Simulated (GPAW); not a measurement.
# MnO2 (Pyrolusite): what the settings do to the optical spectrum

Settings are changed, step by step, from a base run on MnO2 (Pyrolusite).

Program: GPAW 26.7.0. Level of theory: DFT, PBE, plane-wave PAW (GPAW data sets), scalar-relativistic, RPA, optical limit. Results are calculated unless marked as measured.

**1. Set-up**

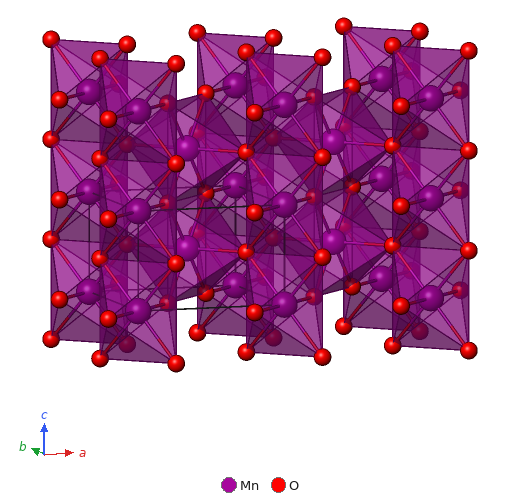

The cell as given, slightly off an axis (manganese purple, oxygen red). 2×1×2 cells are drawn. Some periodic images of atoms are drawn too.

**2. Ground state**

First the ground state: is it a metal or has it a gap?

This step: DFT, PBE, plane-wave PAW (GPAW data sets), scalar-relativistic, ground state (GPAW 26.7.0).

gs.py reads:

```python
from ase import Atoms
from ase.dft.bandgap import bandgap
from gpaw import GPAW, PW, FermiDirac

atoms = Atoms(['Mn', 'Mn', 'O', 'O', 'O', 'O'],
              cell=[[4.39830000, 0.00000000, 0.00000000],
                    [0.00000000, 4.39830000, 0.00000000],
                    [0.00000000, 0.00000000, 2.87300000]],
              scaled_positions=[[0.50000000, 0.50000000, 0.50000000],
                                [0.00000000, 0.00000000, 0.00000000],
                                [0.80515000, 0.19485000, 0.50000000],
                                [0.69485000, 0.69485000, 0.00000000],
                                [0.19485000, 0.80515000, 0.50000000],
                                [0.30515000, 0.30515000, 0.00000000]],
              pbc=[True, True, True])
atoms.set_initial_magnetic_moments([4.0, 4.0, 0.0, 0.0, 0.0, 0.0])
atoms.calc = GPAW(mode=PW(450), xc='PBE', kpts={'size': (5, 5, 8), 'gamma': True},
                  occupations=FermiDirac(0.05), maxiter=150, txt='gs.txt')
print('energy (eV)', atoms.get_potential_energy())
print('Fermi level (eV)', atoms.calc.get_fermi_level())
print('valence electrons', atoms.calc.get_number_of_electrons())
print('gap (eV)', bandgap(atoms.calc, output=None)[0])
print('direct gap (eV)', bandgap(atoms.calc, direct=True, output=None)[0])
print('moments', atoms.get_magnetic_moments().round(3).tolist())
atoms.calc.write('gs.gpw')
```

On the command line:

```
$ OMP_NUM_THREADS=1 python gs.py
```

Numbers of over 12 decimals in the logs are rounded to 6 here.

The program printed:

```text
__  _  _
 | _ |_)|_||  |
 |__||  | ||/\| - 26.7.0

Versions:
  Python: 3.12.14
  ASE:    3.29.0
  Numpy:  2.5.5
  Scipy:  1.18.1
  Libxc:  7.0.0

Input parameters:
  mode=PW(ecut=450.000000),
  kpts=MonkhorstPack(size=(5, 5, 8), gamma=True),
  maxiter=150,
  occupations=Occupations(name='fermi-dirac', width=0.05, fixmagmom=False),
  xc=XC(name='PBE')

Diagonalizing LCAO Hamiltonian
Converting LCAO to pw mode
[...]
|         34 |        13.892 |     0.000 |        14.363 |     0.000 |
|        ... |               |           |               |           |
|         41 |        25.016 |     0.000 |        25.897 |     0.000 |

No gap
No difference between direct/indirect transitions

--- standard output ---
energy (eV) -46.180244
Fermi level (eV) 6.495422
valence electrons 54.0
gap (eV) 0.0
direct gap (eV) 0.0
moments [2.684, 2.685, 0.073, 0.073, 0.073, 0.073]
[key lines of the parts left out:]
Converged in 13 steps
Free energy:     -46.181959
dipole moment: (-10.226220, -10.226220, -22.882493)  # |e|*Ang
```

Elapsed: 2.1 min, on 1 thread of Arm Neoverse V1, shared host; peak memory 0.23 GiB.

Numbers from this step:

```
energy       : -46.18 eV
Fermi energy : 6.495 eV
electrons    : 54
site moments : 2.684, 2.685, 0.073, 0.073, 0.073, 0.073 μB
```

There are states at the Fermi level within the smearing, so the occupations stay smeared and the carriers get a Drude term.

**3. Bands for the response**

The response needs many more empty bands than the density does.

This step: DFT, PBE, plane-wave PAW (GPAW data sets), scalar-relativistic, bands at fixed density (GPAW 26.7.0).

nscf.py reads:

```python
from ase.dft.bandgap import bandgap
from gpaw import GPAW, FermiDirac

calc = GPAW('gs.gpw').fixed_density(kpts={'size': (8, 8, 12), 'gamma': True}, nbands=54, convergence={'bands': 48},
                                    occupations=FermiDirac(0.05), txt='nscf.txt')
print('gap (eV)', bandgap(calc, output=None)[0])
print('direct gap (eV)', bandgap(calc, direct=True, output=None)[0])
print('top band over the Fermi level (eV)', min(calc.get_eigenvalues(kpt=k)[47] for k in range(len(calc.get_ibz_k_points()))) - calc.get_fermi_level())
calc.write('full.gpw', mode='all')
```

On the command line:

```
$ OMP_NUM_THREADS=1 python nscf.py
```

The program printed:

```text
Diagonalizing LCAO Hamiltonian
Converting LCAO to pw mode
convergence criteria:
- Maximum integral of absolute [eigenst]ate change: 4e-08 eV^2 / valence electron
maximum number of iterations: 150

SCF iterations
|iter     |      energy | eigst |  dens |  magmom |
|iter:   1||             | +2.26 |       |  +5.9908|
|iter:   2||             | +1.08 |       |  +5.9908|
|iter:   3||             | -0.18 |       |  +5.9908|
[...]
|iter:   8||             | -6.12 |       |  +5.9908|
|iter:   9||             | -7.06 |       |  +5.9908|
|iter:  10||             | -7.86c|       |  +5.9908|
SCF steps: 10
  __  _  _
 | _ |_)|_||  |
 |__||  | ||/\| - 26.7.0

Versions:
  Python: 3.12.14
  ASE:    3.29.0
  Numpy:  2.5.5
  Scipy:  1.18.1
  Libxc:  7.0.0

Input parameters:
  mode=PW(ecut=450.000000),
  convergence={'bands': 48},
  gpts=array([24, 24, 15]),
  kpts=MonkhorstPack(size=(8, 8, 12), gamma=True),
  maxiter=150,
  nbands=54,
  occupations=Occupations(name='fermi-dirac', width=0.05, fixmagmom=False),
  parallel={},
  xc=XC(name='PBE')

--- standard output ---
gap (eV) 0.0
direct gap (eV) 0.0
top band over the Fermi level (eV) 21.229243
```

The job ended after 5.9 min (1 thread; peak memory 0.54 GiB).

**4. Dielectric function, RPA**

Local fields let the induced charge screen the field inside the cell, which as a rule lowers ε, most along directions where the density is uneven.

This step: DFT, PBE, plane-wave PAW (GPAW data sets), scalar-relativistic, RPA, optical limit (GPAW 26.7.0).

df.py reads:

```python
from gpaw.response.df import DielectricFunction

df = DielectricFunction('full.gpw', frequencies={'type': 'nonlinear', 'domega0': 0.03, 'omega2': 8},
                        ecut=50,
                        eta=0.2,
                        nbands=48,
                        rate=0.05,
                        txt='df.txt')
for direction in ['x', 'z']:
    df.get_dielectric_function(xc='RPA', direction=direction, filename=f'df_{direction}.csv')
```

On the command line:

```
$ OMP_NUM_THREADS=1 python df.py
```

The program printed:

```text
Using integrator: PointIntegrator
NonLinearFrequencyDescriptor(from 0.000 to 107.836 eV, 547 points)
Nonperiodic BCs:  [False False False]
Using integrator: PointIntegrator
NonLinearFrequencyDescriptor(from 0.000 to 107.836 eV, 547 points)
Nonperiodic BCs:  [False False False]
Using integrator: PointIntegrator

Calculating chi0 body with:
    Ground state adapter containing:
    Number of spins: 2
    Number of kpoints: 768
    Number of irreducible kpoints: 147
    Number of completely occupied states: 23
    Number of partially occupied states: 32

[...]
Integral kind: spectral function wings

Calculating drude chi0 with:
    Number of frequency points:547
    Plasma frequency decay rate: 0.05 eV

    Ground state adapter containing:
    Number of spins: 2
    Number of kpoints: 768
    Number of irreducible kpoints: 147
    Number of completely occupied states: 23
    Number of partially occupied states: 32

Symmetries of q_c:
    Direct symmetries (Uq -> q): 8
    Indirect symmetries (TUq -> q): 0
In total 8 allowed symmetries.

147 groups of equivalent kpoints. 80.859375% reduction.

Integral kind: intraband
Plasma frequency:
[[0.43-0.j 0.01-0.j 0.  +0.j]
 [0.01-0.j 0.43-0.j 0.  +0.j]
 [0.  +0.j 0.  +0.j 0.47+0.j]]
```

Wall time 1.8 min (1 thread); peak memory 0.32 GiB.

Sum at mesh points, not converged in k. Im ε against photon energy; read off at these points:

```tsv
photon energy (eV)	E ∥ x	E ∥ z
1.0	1.39	1.63
2.0	7.57	7.56
2.4	8.28	8.44
3.0	7.29	8.77
4.0	6.61	8.75
4.3	6.54	9.06
5.0	6.61	7.42
6.0	4.88	6.58
7.0	3.31	5.99
8.0	1.65	2.50
9.0	1.14	1.14
10.0	0.910	0.705
11.0	0.825	0.542
12.0	0.992	0.775
13.0	1.05	0.715
14.0	1.30	0.978
15.0	1.27	1.19
16.0	1.48	1.58
17.0	1.40	1.96
18.0	1.53	2.00
19.0	1.67	1.93
20.0	1.83	1.69
21.0	1.74	1.62
```

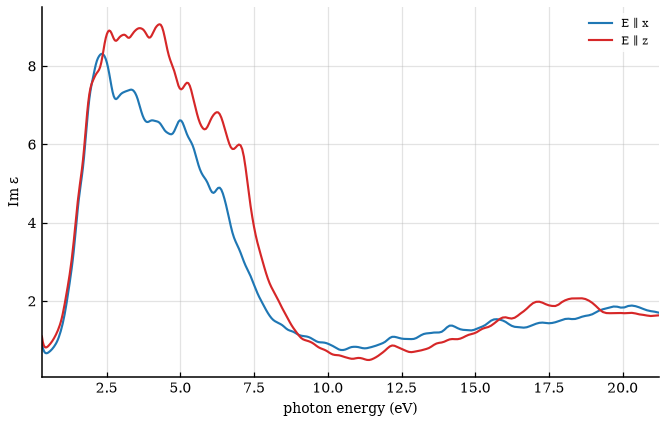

Im ε against photon energy.

The Im ε (E ∥ x) has its highest peak at 2.36 eV.

**5. Broadening, 0.5 eV**

Only the lines' width or shape changes, not the transitions.

df.py reads:

```python
from gpaw.response.df import DielectricFunction

df = DielectricFunction('full.gpw', frequencies={'type': 'nonlinear', 'domega0': 0.03, 'omega2': 8},
                        ecut=50,
                        eta=0.5,
                        nbands=48,
                        rate=0.05,
                        txt='df.txt')
for direction in ['x']:
    df.get_dielectric_function(xc='RPA', direction=direction, filename=f'df_{direction}.csv')
```

On the command line:

```
$ OMP_NUM_THREADS=1 python df.py
```

The program printed:

```text
Using integrator: PointIntegrator
NonLinearFrequencyDescriptor(from 0.000 to 107.836 eV, 547 points)
Nonperiodic BCs:  [False False False]
Using integrator: PointIntegrator
NonLinearFrequencyDescriptor(from 0.000 to 107.836 eV, 547 points)
Nonperiodic BCs:  [False False False]
Using integrator: PointIntegrator

Calculating chi0 body with:
    Ground state adapter containing:
    Number of spins: 2
    Number of kpoints: 768
    Number of irreducible kpoints: 147
    Number of completely occupied states: 23
    Number of partially occupied states: 32

[...]
Integral kind: spectral function wings

Calculating drude chi0 with:
    Number of frequency points:547
    Plasma frequency decay rate: 0.05 eV

    Ground state adapter containing:
    Number of spins: 2
    Number of kpoints: 768
    Number of irreducible kpoints: 147
    Number of completely occupied states: 23
    Number of partially occupied states: 32

Symmetries of q_c:
    Direct symmetries (Uq -> q): 8
    Indirect symmetries (TUq -> q): 0
In total 8 allowed symmetries.

147 groups of equivalent kpoints. 80.859375% reduction.

Integral kind: intraband
Plasma frequency:
[[0.43-0.j 0.01-0.j 0.  +0.j]
 [0.01-0.j 0.43-0.j 0.  +0.j]
 [0.  +0.j 0.  +0.j 0.47+0.j]]
```

The job ended after 1.8 min (1 thread; peak memory 0.32 GiB).

The runs together. Im ε against photon energy; read off at these points:

```tsv
photon energy (eV)	base run	broadening, 0.5 eV
2.0	7.57	5.94
2.4	8.28	6.67
2.5	8.11	6.70
4.0	6.61	6.17
6.0	4.88	4.69
8.0	1.65	1.90
10.0	0.910	1.01
12.0	0.992	1.02
14.0	1.30	1.26
16.0	1.48	1.41
18.0	1.53	1.49
20.0	1.83	1.75
```

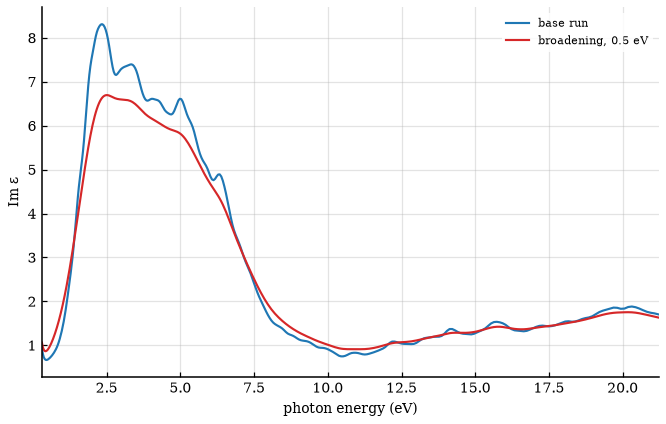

Im ε, plotted against photon energy.

The Im ε (base run) has its highest peak at 2.36 eV.

**6. Tetrahedron sum**

Tetrahedron integration interpolates energies linearly between mesh points.

df.py, as its differences from that of step 5:

```diff
@@ -4,4 +4,5 @@
                         ecut=50,
-                        eta=0.5,
+                        eta=0.2,
                         nbands=48,
+                        integrationmode='tetrahedron integration',
                         rate=0.05,
```

On the command line:

```
$ OMP_NUM_THREADS=1 python df.py
```

The program printed:

```text
Using integrator: TetrahedronIntegrator
NonLinearFrequencyDescriptor(from 0.000 to 107.836 eV, 547 points)
Nonperiodic BCs:  [False False False]
Using integrator: TetrahedronIntegrator
NonLinearFrequencyDescriptor(from 0.000 to 107.836 eV, 547 points)
Nonperiodic BCs:  [False False False]
Using integrator: TetrahedronIntegrator

Calculating chi0 body with:
    Ground state adapter containing:
    Number of spins: 2
    Number of kpoints: 768
    Number of irreducible kpoints: 147
    Number of completely occupied states: 23
    Number of partially occupied states: 32

[...]
In total 8 allowed symmetries.

147 groups of equivalent kpoints. 80.859375% reduction.

Calculating drude chi0 with:
    Number of frequency points:547
    Plasma frequency decay rate: 0.05 eV

    Ground state adapter containing:
    Number of spins: 2
    Number of kpoints: 768
    Number of irreducible kpoints: 147
    Number of completely occupied states: 23
    Number of partially occupied states: 32

Symmetries of q_c:
    Direct symmetries (Uq -> q): 8
    Indirect symmetries (TUq -> q): 0
In total 8 allowed symmetries.

147 groups of equivalent kpoints. 80.859375% reduction.

Plasma frequency:
[[0.22+0.j 0.  +0.j 0.  +0.j]
 [0.  +0.j 0.22+0.j 0.  +0.j]
 [0.  +0.j 0.  +0.j 0.19+0.j]]
```

The job ended after 2.4 min (1 thread; peak memory 0.32 GiB).

The tetrahedron sum gives smoother curves; where it departs from the point sum, at least one of the two isn't converged on this mesh.

The runs together. The Im ε by photon energy; read off at these points:

```tsv
photon energy (eV)	base run	tetrahedron sum
1.0	1.39	1.30
2.0	7.57	7.18
2.4	8.28	8.76
3.0	7.29	7.49
4.0	6.61	6.63
5.0	6.61	6.50
6.0	4.88	5.05
7.0	3.31	3.37
8.0	1.65	1.68
9.0	1.14	1.13
10.0	0.910	0.901
11.0	0.825	0.799
12.0	0.992	0.984
13.0	1.05	1.11
14.0	1.30	1.34
15.0	1.27	1.28
16.0	1.48	1.48
17.0	1.40	1.42
18.0	1.53	1.53
19.0	1.67	1.69
20.0	1.83	1.84
21.0	1.74	1.71
```

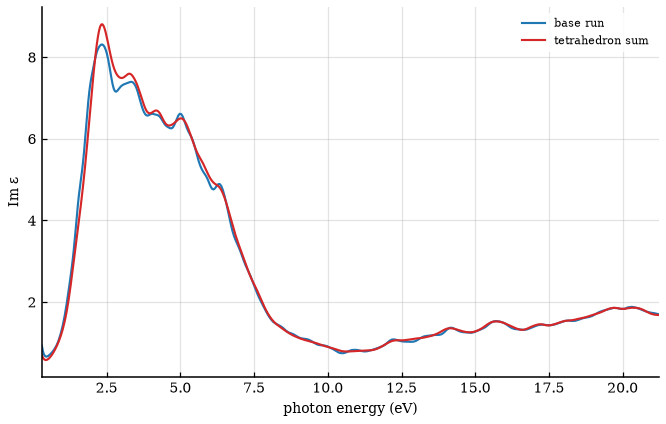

Im ε against photon energy.

**7. Outcome**

In words: The carriers' damping of 0.05 eV is typed, not computed; it shapes the response at the lowest energies. The magnetic state comes from one start and need not be the lowest. The curves end at 21 eV, about where the summed bands run out. In this version of GPAW the matrix elements of the optical limit are incomplete, which can lower ε − 1 by up to a tenth where first-row anions or d states rule, and shift it by more in d metals. GPAW's carrier term has the form −ωp²/(ω + i·rate)², which damps like twice the rate and fails at low energy, so the curves leave the lowest energies out. In the base run the sum runs over mesh points 0.18 Å⁻¹ apart with no interpolation, so peaks are partly noise of the mesh, and the Drude plasma energy, a sum over the Fermi surface, isn't converged. Besides steps told in other documents, this task had 1 step that the program refused or didn't finish; those not told in a step above aren't shown.

[Machine, clock and banner lines and Python warnings are left out of the logs.]

[Logs are printed without paths, hosts, clocks, repeated set-up lines and the standing remarks that a program may print on its own settings, such as how far it seeks lower states.]

[Hosts, paths, dates, database ids (printed as entryN), source tags and the programs' standing remarks are cut or masked in the printed files.]
